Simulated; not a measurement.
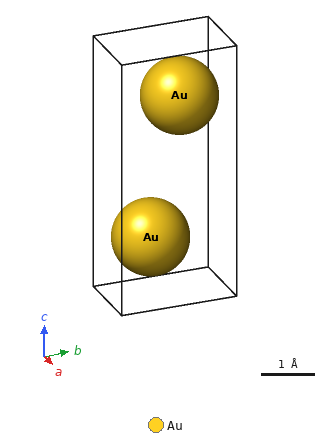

Fig. 1: The input geometry (spheres-only view of the cell of the calculation, seen slightly off an axis).

**Run report: Au, single-point calculation**

System: Au (P6₃/mmc, 2 atoms in the cell).
Method: DFT PBEsol, scalar-relativistic, plane waves, PAW, no spin polarisation.

The structure derives from an entry of the Crystallography Open Database. It belongs to a series of runs on one base structure; here: the database's cell and atoms.

**Input**
```yaml
crystal:
  lattice:
    - [2.9, 0.0, 0.0]
    - [-1.45, 2.511473671, 0.0]
    - [0.0, 0.0, 4.88]
  atoms:
    - { symbol: Au, position: [0.3333333333, 0.6666666667, 0.75] }
    - { symbol: Au, position: [0.6666666667, 0.3333333333, 0.25] }
basis:
  ecutwfc: 420
kpoints:
  mp_grid: { grid: [18, 18, 10] }
hamiltonian:
  xc: pbesol
scf:
  occupations: { method: gaussian, width: 0.1 }
output:
  forces: true
  stress: true
  eigenvalues: true
  populations: true
```

Run as:
```bash
dft run input.yaml --threads 1 --pin off --max-ram 2560MiB --backend cpu --events-out ev --progress --plain --runs-dir out
```

**Log**
```
Engine: dft, aarch64-unknown-linux-gnu
Pseudopotentials: kind: paw
Pseudopotential: Au, paw, valence charge 19, recommended cutoff 420 eV (normal), Au.paw
Functional definition: PBEsol
  exchange = pbesol_x
  correlation = pbesol_c
Crystal: 2 atoms, lattice volume = 35.542 Å³
Basis set: ecut = 420 eV, 701 PW (Γ), exchange–correlation on 40×40×72 points (8 copies of the dense FFT grid, shifted against one another)
Bands: 23, of which v1, the nominal top of the filled ones, is band 19 counted from 1 (18 counted from 0)
Symmetry: 24 space group operations
Space group: P63/mmc (ITA 194), of the structure as read, at distance tolerance 3.3e-5 Å
k-points: 222 of 3240
Non-local potential: Au, projectors of the file, l = 0: 3, l = 1: 2, l = 2: 2, l = 3: 1
PAW form: soft (Blöchl's): semilocal exchange-correlation on the pseudo side does not see the compensation charge
PAW frozen core: Au, regenerated for the run's functional, and the local potential with it (the file was generated under x = pbe(κ = 0.804, μ = 0.2195149727645171), c = pbe(β = 0.06672455060314922))
PAW one-centre angular grid: Au, 590 points (default); XC on 64 Gauss nodes
Initial density: superposition of atomic densities (neutral atoms: chi_scale 0, normalization atom), corrected by the library's trained network
Initial wavefunctions: pseudopotential atomic-orbital guess
Functional: x = pbesol(κ = 0.804, μ = 0.12345679012345678), c = pbesol(β = 0.046)
SCF iter   1: F=—  HF=-26014.152862 eV  |F-HF|=—  |Δ(HF+E_count)|=         —  Δρ=6.65e-3  dr2=1.47e-2  ethr=1.77e-3  ⟨swp⟩=4.5  Hψ=18971  notcnv=0
preconditioner: auto → Kerker (q_TF=auto, 2.759 Å⁻¹)  [metal: Δε(μ)=0.011 eV  Ē_g=10.616 eV  σ=0.100 eV  W_gap=0.06  n_scr=10 (ndim 8)  ℏωp=29.2 eV  f_vac=0.000  D(μ)=1.06/eV (n_scr^D=2)]
SCF iter   2: F=—  HF=-26014.150243 eV  |F-HF|=—  |Δ(HF+E_count)|=   2.62e-3  Δρ=2.85e-3  dr2=2.38e-3  ethr=3.86e-5  ⟨swp⟩=2.0  Hψ=9323  notcnv=0
SCF iter   3: F=—  HF=-26014.149618 eV  |F-HF|=—  |Δ(HF+E_count)|=   6.25e-4  Δρ=6.76e-4  dr2=7.86e-5  ethr=6.26e-6  ⟨swp⟩=2.0  Hψ=6832  notcnv=0
SCF iter   4: F=—  HF=-26014.149636 eV  |F-HF|=—  |Δ(HF+E_count)|=   1.77e-5  Δρ=1.12e-4  dr2=2.12e-6  ethr=2.07e-7  ⟨swp⟩=2.3  Hψ=8412  notcnv=0
SCF iter   5: F=—  HF=-26014.149636 eV  |F-HF|=—  |Δ(HF+E_count)|=   5.51e-7  Δρ=2.37e-5  dr2=2.31e-7  ethr=5.58e-9  ⟨swp⟩=2.5  Hψ=9126  notcnv=0
SCF iter   6: F=-26014.149636 eV  HF=-26014.149636 eV  |F-HF|=5.49e-10  |Δ(HF+E_count)|=   2.15e-8  Δρ=4.52e-6  dr2=7.08e-9  ethr=2.63e-10  ⟨swp⟩=4.8  Hψ=17764  notcnv=0
SCF 1 converged in 6 iterations: F = -26014.149636 eV  dr2 = 7.08e-9
  greatest PAW one-centre occupation: 1.001 electrons in one spin orbital (limit 2), on the Au atom at site 1 (counted from 0), in its partial waves of l = 0
```

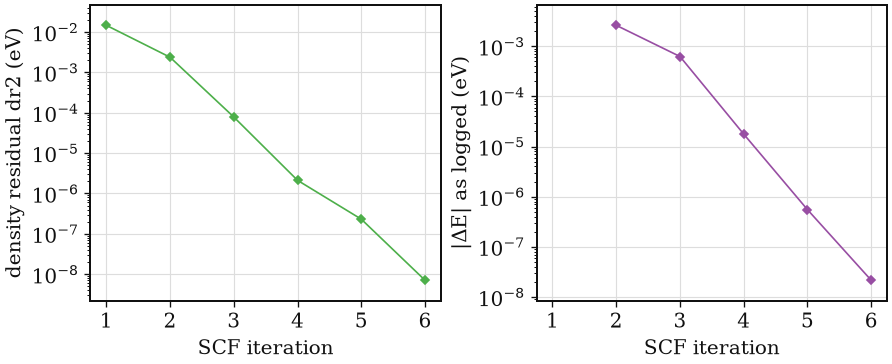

Fig. 2: Convergence of the self-consistent field: density residual dr2 and size of the energy change against the SCF iteration. The residual falls at every step.

```
SCF converged after 6 iterations
Free energy (F): -26014.149636 eV
Harris-Foulkes:  -26014.149636 eV  (|F-HF|=5.49e-10)
Internal energy: -26014.144477 eV  (E = F + TS)
E sigma→0 (E₀):  -26014.147057 eV
Entropy (-TS):   -0.005159 eV (-2.580 meV/atom)
Fermi energy:    19.267452 eV
--- Per-component energies (eV) ---
  E_band       = -457.208060
  E_kinetic    = 1207.581865
  E_local      = -3538.195029  (includes V_loc(G=0)·N_el)
  E_nonlocal   = 155.482768
  E_hartree    = 1496.606502
  E_xc         = -452.236682
  E_vxc        = -547.971019  (∫ρ·V_xc dr)
  E_paw        = -19131.483319  (= ΣΔE_a)
  E_vpaw       = -727.322429  (= ΣTr[D̂ρ^β])
  E_aug_tail   = 0.002742  (compensation charges beyond the density's cutoff)
  E_ewald      = -5752.522283
  E_core_change = 0.618958  (= ΣΔE_core)
  E_smearing   = -0.005159  (= −TS)
  E_closure    = 0.000000  (closes the sum)
  Σ components = -26014.149636   (vs F -26014.149636, Δ=0.00e0)
--- Forces (eV/Å), atoms counted from 1 ---
  atom   1  Au     0.00000000     0.00000000    -0.00000000
  atom   2  Au    -0.00000000    -0.00000000     0.00000000
  max |Σ_I F_I| component: 9.25e-18 eV/Å
--- Stress (GPa, compression-positive) ---
       -6.394081       0.000000      -0.000000
        0.000000      -6.394081      -0.000000
       -0.000000      -0.000000      -6.341588
  P = ⅓ Tr σ = -6.3766 GPa (-63.766 kbar)
--- Band table (eV; the first three rows and the last of 222) ---
  k-point 0: bands = ["-86.0289", "-86.0210", "-37.5037", "-37.3642", "-37.3642", "-37.3406", "-37.3406", "-37.3363", "9.8137", "12.2490", "14.6723", "14.9503", "14.9503", "15.2401", "15.2401", "15.9137", "15.9137", "17.1882", "17.1882", "18.2640", "21.7607", "33.8179", "34.8469"]
  k-point 1: bands = ["-86.0287", "-86.0211", "-37.4996", "-37.3636", "-37.3636", "-37.3412", "-37.3412", "-37.3405", "9.8935", "12.2429", "14.6539", "14.9320", "14.9320", "15.2171", "15.2171", "15.9722", "15.9722", "17.1762", "17.1762", "17.7121", "22.4700", "33.5968", "35.0051"]
  k-point 2: bands = ["-86.0282", "-86.0217", "-37.4878", "-37.3620", "-37.3620", "-37.3525", "-37.3429", "-37.3429", "10.1276", "12.2105", "14.6066", "14.8955", "14.8955", "15.1550", "15.1550", "16.1249", "16.1249", "16.6924", "17.1354", "17.1354", "23.9711", "33.1749", "35.0247"]
  k-point 221: bands = ["-86.0167", "-86.0167", "-37.4878", "-37.4878", "-37.4642", "-37.4642", "-37.3761", "-37.3761", "13.6600", "13.6600", "14.2580", "14.2580", "14.9100", "14.9100", "15.7592", "15.7592", "17.2354", "17.2354", "23.3772", "23.3772", "23.8081", "23.8081", "25.6643"]
--- Löwdin populations: 2 sites ---
  site symbol       q [e]
     0     Au     18.8410
     1     Au     18.8410
  spilling = 0.008367 (of n_electrons = 38.000000)
```

**File populations.tsv**
```
# site	symbol	l	j	q
# orbitals = lowdin
# n_electrons = 38.000000
# spilling = 0.008367
0	Au	0_5S	-	1.995216
0	Au	0_6S	-	1.100308
0	Au	1_5P	-	5.998704
0	Au	2_5D	-	9.746793
1	Au	0_5S	-	1.995216
1	Au	0_6S	-	1.100308
1	Au	1_5P	-	5.998704
1	Au	2_5D	-	9.746793
```

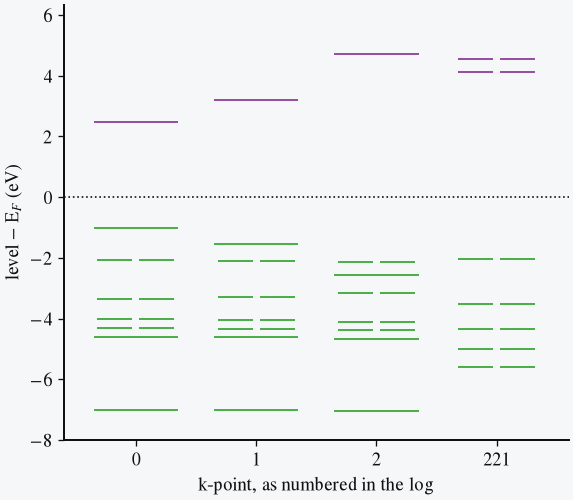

Fig. 3: Kohn–Sham levels near the Fermi level (dotted) at the few k-points that the log prints; levels within 0.02 eV of each other stand side by side. The system is metallic on the full mesh.

**Summary**

```csv
quantity,value
outcome,converged
space group (tolerance 0.01 Å),P6₃/mmc (194)
electrons treated,38
free energy,−26014.1496 eV
Fermi energy,19.267 eV
gap on the k-point mesh,none (metallic)
pressure,−6.38 GPa
largest force (length of the vector),under 0.001 eV/Å
hardware,"1 thread of Arm Neoverse V2, 24 GiB of memory available, shared host"
wall time,7.2 s
peak memory,0.4 GiB
```

Spin–orbit coupling is left out, which matters for Au. The cell is under a tension of 6.4 GPa at this level, so it is not at its equilibrium volume.
